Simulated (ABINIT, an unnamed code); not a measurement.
# NaHO (P2_1/m): G0W0 with ABINIT, start to end

Wanted: ground state, empty states, screening and self-energy for NaHO (P2_1/m).

Program: ABINIT 10.8.3. Level of theory: LDA and many-body steps on it, plane waves. Results are calculated unless marked as measured.

### Step 1. Set-up

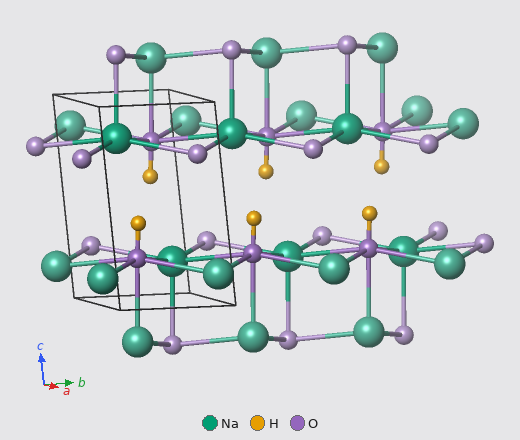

The starting structure, seen slightly off an axis (sodium teal, hydrogen orange, oxygen purple). 1×3×1 cells are drawn. Some periodic images of atoms are drawn too.

The cell and positions are those that the Materials Project relaxed with its own functionals (PBE, PBE+U or r2SCAN), kept fixed.

### Step 2. Ground state

This step: ABINIT 10.8.3; DFT, LDA, plane waves, norm-conserving pseudopotentials.

The ground-state density comes first.

run.abi reads:

```
acell 3*1.0 Angstrom
rprim 
  3.377892849400 0.000000000000 0.000000000000
  0.000000000000 3.372063600000 0.000000000000
  -1.555168605400 0.000000000000 5.386956247000
ntypat 3
znucl 11 1 8
natom 6
typat 1 1 2 2 3 3
xred 
  0.667027160000 0.250000000000 0.818371550000
  0.332972840000 0.750000000000 0.181628450000
  0.959471820000 0.250000000000 0.419055050000
  0.040528180000 0.750000000000 0.580944950000
  0.146226840000 0.750000000000 0.759474810000
  0.853773160000 0.250000000000 0.240525190000
pp_dirpath "pseudos"
pseudos "Na.upf, H.upf, O.upf"
ecut 38
ngkpt 6 6 4
nshiftk 1
shiftk 0 0 0
kptopt 1
chksymbreak 0
nband 23
occopt 1
tolvrs 1e-10
nstep 60
prtwf 0
optforces 0
optstress 0
indata_prefix "in"
outdata_prefix "out"
tmpdata_prefix "tmp"
```

The run is started by

```bash
$ OMP_NUM_THREADS=1 mpirun -n 4 abinit run.abi > log
```

Numbers of over 12 decimals in the logs are rounded to 6 here.

What it wrote:

```text
.Version 10.8.3 of ABINIT. v10.8.2 released Aug 2026.

 Symmetries : space group P2_1/m (# 11); Bravais mP (primitive monocl.)
================================================================================
 Values of the parameters that define the memory need of the present run
     intxc =       0    ionmov =       0      iscf =       7    lmnmax =       5
     lnmax =       5     mgfft =      60  mpssoang =       3    mqgrid =    3001
     natom =       6  nloc_mem =       1    nspden =       1   nspinor =       1
    nsppol =       1      nsym =       4    n1xccc =    2501    ntypat =       3
    occopt =       1   xclevel =       1
-    mband =          23        mffmem =           1         mkmem =          14
       mpw =        4658          nfft =       77760          nkpt =          56
================================================================================
  Rough estimation (10% accuracy) of disk space for files :
================================================================================

--------------------------------------------------------------------------------
------------- Echo of variables that govern the present computation ------------
--------------------------------------------------------------------------------
 -outvars: echo values of preprocessed input variables --------
            acell      1.8897261259E+00  1.8897261259E+00  1.8897261259E+00 Bohr

      chksymbreak           0
             ecut      3.80000000E+01 Hartree
-          fftalg         312

              ixc       -1012
              kpt      0.00000000E+00  0.00000000E+00  0.00000000E+00
                       1.66666667E-01  0.00000000E+00  0.00000000E+00
                       3.33333333E-01  0.00000000E+00  0.00000000E+00
                       5.00000000E-01  0.00000000E+00  0.00000000E+00
                       0.00000000E+00  1.66666667E-01  0.00000000E+00
                       1.66666667E-01  1.66666667E-01  0.00000000E+00
                       3.33333333E-01  1.66666667E-01  0.00000000E+00
                       5.00000000E-01  1.66666667E-01  0.00000000E+00
                       0.00000000E+00  3.33333333E-01  0.00000000E+00
   [... 39 further rows ...]
                       0.00000000E+00  3.33333333E-01  5.00000000E-01
                       1.66666667E-01  3.33333333E-01  5.00000000E-01
                       outvar_i_n : Printing only first  50 k-points.
         kptrlatt        6    0    0      0    6    0      0    0    4
          kptrlen      3.82336601E+01
P           mkmem          14
            natom           6
            nband          23
            ngfft          36      36      60
             nkpt          56
            nstep          60
             nsym           4
           ntypat           3
              occ      2.000000  2.000000  2.000000  2.000000  2.000000  2.000000
                       2.000000  2.000000  2.000000  2.000000  2.000000  2.000000
                       2.000000  2.000000  2.000000  2.000000  0.000000  0.000000
                       0.000000  0.000000  0.000000  0.000000  0.000000
        optforces           0
        optstress           0
            prtwf           0
            rprim      3.3778928494E+00  0.0000000000E+00  0.0000000000E+00
[...]
spgroup          11

           tolvrs      1.00000000E-10

             xred      6.6702716000E-01  2.5000000000E-01  8.1837155000E-01
[...]
znucl       11.00000    1.00000    8.00000

================================================================================

 chkinp: Checking input parameters for consistency.

================================================================================
== DATASET  1 ==================================================================
-   mpi_nproc: 4, omp_nthreads: 1 (-1 if OMP is not activated)

--- !DatasetInfo
iteration_state: {dtset: 1, }
dimensions: {natom: 6, nkpt: 56, mband: 23, nsppol: 1, nspinor: 1, nspden: 1, mpw: 4658, }
cutoff_energies: {ecut:  38.0, pawecutdg:  -1.0, }
electrons: {nelect:   3.20000000E+01, charge:   0.00000000E+00, occopt:   1.00000000E+00, tsmear:   1.00000000E-02, }

 Real(R)+Recip(G) space primitive vectors, cartesian coordinates (Bohr,Bohr^-1):
 R(1)=  6.3832924  0.0000000  0.0000000  G(1)=  0.1566590  0.0000000  0.0452261
 R(2)=  0.0000000  6.3722767  0.0000000  G(2)=  0.0000000  0.1569298  0.0000000
 R(3)= -2.9388427  0.0000000 10.1798720  G(3)=  0.0000000  0.0000000  0.0982331
 Unit cell volume ucvol=  4.1407754E+02 bohr^3
 Angles (23,13,12)=  9.00000000E+01  1.06102981E+02  9.00000000E+01 degrees

 getcut: wavevector=  0.0000  0.0000  0.0000  ngfft=  36  36  60
         ecut(hartree)=     38.000   => boxcut(ratio)=   2.03246

--- Pseudopotential description ------------------------------------------------
- Na Generated using ONCVPSP code by D. R. Hamann
- 11.00000   9.00000  180309                  znucl, zion, pspdat
12 -1012 1 -1 1968                            pspcod,pspxc,lmax,lloc,mmax
     nproj     2     2     0
  pspatm : epsatm=    9.37365322
         --- l  ekb(1:nproj) -->
[...]
pspatm: atomic psp has been read  and splines computed

- H Generated using ONCVPSP code by D. R. Hamann
-  1.00000   1.00000  180309                  znucl, zion, pspdat
12 -1012 1 -1 1180                            pspcod,pspxc,lmax,lloc,mmax
     nproj     2     1     0
  pspatm : epsatm=    0.35439867
         --- l  ekb(1:nproj) -->
[...]
1   -0.275071
 pspatm: atomic psp has been read  and splines computed

- O Generated using ONCVPSP code by D. R. Hamann
-  8.00000   6.00000  201201                  znucl, zion, pspdat
12 -1012 2 -1 926                             pspcod,pspxc,lmax,lloc,mmax
     nproj     2     2     1
  pspatm : epsatm=    6.27558587
         --- l  ekb(1:nproj) -->
[...]
2   -1.033686
 pspatm: atomic psp has been read  and splines computed

   1.02423282E+03                                ecore*ucvol(ha*bohr**3)
--------------------------------------------------------------------------------

_setup2: Arith. and geom. avg. npw (full set) are    4631.785    4631.773

================================================================================

--- !BeginCycle
iteration_state: {dtset: 1, }
solver: {iscf: 7, nstep: 60, nline: 4, wfoptalg: 0, }
tolerances: {tolvrs: 1.00E-10, }

     iter   Etot(hartree)      deltaE(h)  residm     vres2
 ETOT  1  -125.17198123617    -1.252E+02 1.007E-01 1.131E+03
 ETOT  2  -125.13438593909     3.760E-02 1.882E-02 1.025E+03
 ETOT  3  -125.51813605993    -3.838E-01 1.278E-02 5.320E+01
 ETOT  4  -125.52814443555    -1.001E-02 1.603E-03 2.670E+00
 ETOT  5  -125.52885792974    -7.135E-04 8.769E-04 2.493E-01
 ETOT  6  -125.52887628478    -1.836E-05 5.914E-04 5.532E-02
 ETOT  7  -125.52888448411    -8.199E-06 2.987E-04 1.132E-03
 ETOT  8  -125.52888467844    -1.943E-07 1.524E-04 5.691E-06
 ETOT  9  -125.52888468041    -1.968E-09 2.281E-04 3.553E-07
 ETOT 10  -125.52888468046    -5.394E-11 1.091E-04 3.186E-09
 ETOT 11  -125.52888468046     1.450E-12 2.226E-04 2.064E-10
 ETOT 12  -125.52888468046    -6.537E-13 6.816E-05 2.511E-12

 At SCF step   12       vres2   =  2.51E-12 < tolvrs=  1.00E-10 =>converged.

--- !ResultsGS
iteration_state: {dtset: 1, }
comment   : Summary of ground state results
lattice_vectors:
- [  6.3832924,   0.0000000,   0.0000000, ]
- [  0.0000000,   6.3722767,   0.0000000, ]
- [ -2.9388427,   0.0000000,  10.1798720, ]
lattice_lengths: [   6.38329,    6.37228,   10.59559, ]
lattice_angles: [ 90.000, 106.103,  90.000, ] # degrees, (23, 13, 12)
lattice_volume:   4.1407754E+02
convergence: {deltae: -6.537E-13, res2:  2.511E-12, residm:  6.816E-05, diffor:  0.000E+00, }
etotal    :  -1.25528885E+02
entropy   :   0.00000000E+00
fermie    :  -1.30759379E-02
cartesian_stress_tensor: null
pressure_GPa: null
xred      :
- [  6.6703E-01,   2.5000E-01,   8.1837E-01, Na]
- [  3.3297E-01,   7.5000E-01,   1.8163E-01, Na]
- [  9.5947E-01,   2.5000E-01,   4.1906E-01,  H]
- [  4.0528E-02,   7.5000E-01,   5.8094E-01,  H]
- [  1.4623E-01,   7.5000E-01,   7.5947E-01,  O]
- [  8.5377E-01,   2.5000E-01,   2.4053E-01,  O]
cartesian_forces: null
force_length_stats: {min: null, max: null, mean: null, }

 Integrated electronic density in atomic spheres:
 ------------------------------------------------
 Atom  Sphere_radius  Integrated_density
[...]
================================================================================

 ----iterations are completed or convergence reached----

 Mean square residual over all n,k,spin=   14.767E-08; max=  68.160E-06
 reduced coordinates (array xred) for    6 atoms
[...]
0.332972840000      0.750000000000      0.181628450000
       0.959471820000      0.250000000000      0.419055050000
       0.040528180000      0.750000000000      0.580944950000
       0.146226840000      0.750000000000      0.759474810000
       0.853773160000      0.250000000000      0.240525190000
 rms dE/dt=  0.0000E+00; max dE/dt=  0.0000E+00; dE/dt below (all hartree)
    1       0.000000000000      0.000000000000      0.000000000000
    2       0.000000000000      0.000000000000      0.000000000000
    3       0.000000000000      0.000000000000      0.000000000000
    4       0.000000000000      0.000000000000      0.000000000000
    5       0.000000000000      0.000000000000      0.000000000000
    6       0.000000000000      0.000000000000      0.000000000000

 cartesian coordinates (angstrom) at end:
    1      0.980441     0.843016     4.408532
    2      0.842284     2.529048     0.978425
    3      2.589292     0.843016     2.257431
    4     -0.766567     2.529048     3.129525
    5     -0.687173     2.529048     4.091258
    6      2.509897     0.843016     1.295699
 length scales=  1.889726125908  1.889726125908  1.889726125908 bohr
              =  1.000000000000  1.000000000000  1.000000000000 angstroms
 prteigrs : about to open file out_EIG
 Fermi (or HOMO) energy (hartree) =  -0.01308   Average Vxc (hartree)=  -0.34930
 Eigenvalues (hartree) for nkpt=  56  k points:
 kpt#   1, nband= 23, wtk=  0.00694, kpt=  0.0000  0.0000  0.0000 (reduced coord)
  -1.78820   -1.78750   -0.78296   -0.77995   -0.77745   -0.77732   -0.77542   -0.77516
  -0.64363   -0.62002   -0.21242   -0.14578   -0.03226   -0.02308   -0.02082   -0.01308
   0.09471    0.30014    0.31033    0.38618    0.40463    0.50085    0.51469
 prteigrs : prtvol=0 or 1, do not print more k-points.

--- !EnergyTerms
iteration_state     : {dtset: 1, }
comment             : Components of total free energy in Hartree
kinetic             :  7.89324498503526E+01
hartree             :  4.42208235785780E+01
xc                  : -2.23755171291516E+01
Ewald energy        : -6.92078305494313E+01
psp_core            :  2.47352901905447E+00
local_psp           : -1.24247057125744E+02
non_local_psp       : -3.53252823241178E+01
total_energy        : -1.25528884680459E+02
total_energy_eV     : -3.41581496606719E+03
band_energy         : -2.00731893249287E+01

== END DATASET(S) ==============================================================
================================================================================

 -outvars: echo values of variables after computation  --------
           etotal     -1.2552888468E+02
            nband          23
             nkpt          56
          spgroup          11
 [... the other variables as echoed above ...]

 Calculation completed.
```

It took 55 s on 4 MPI ranks of Arm Neoverse V1, shared host; peak memory 0.38 GiB.

This step gave:

```
total energy               : -3415.8150 eV
gap                        : 2.933 eV
k of the valence top       : 0, 0, 0
k of the conduction bottom : 0, 0, 0
least direct gap           : 2.933 eV
```

The gap is direct, at Γ.

(Part 1 of 3 ends here.)

[Paths, hosts, dates, memory and timing lines, banners, echoed tables and standing remarks are left out of the program output.]

[Logs are printed without paths, hosts, clocks, repeated set-up lines and the standing remarks that a program may print on its own settings, such as how far it seeks lower states.]

[Runs of the session that timed out or met a known fault of the program may be left out.]

[Hosts, paths, dates, database ids (printed as entryN), source tags and the programs' standing remarks are cut or masked in the printed files.]

[G0W0 gaps are taken among the corrected bands and points alone; a level outside them can change the order at an edge.]

[Where the unnamed code stands beside ABINIT at settings called matched, ABINIT's density can come from a denser mesh and the files from another edition; pairs whose starting gaps differed by over 0.03 eV were left out, so agreement reads better than it is.]
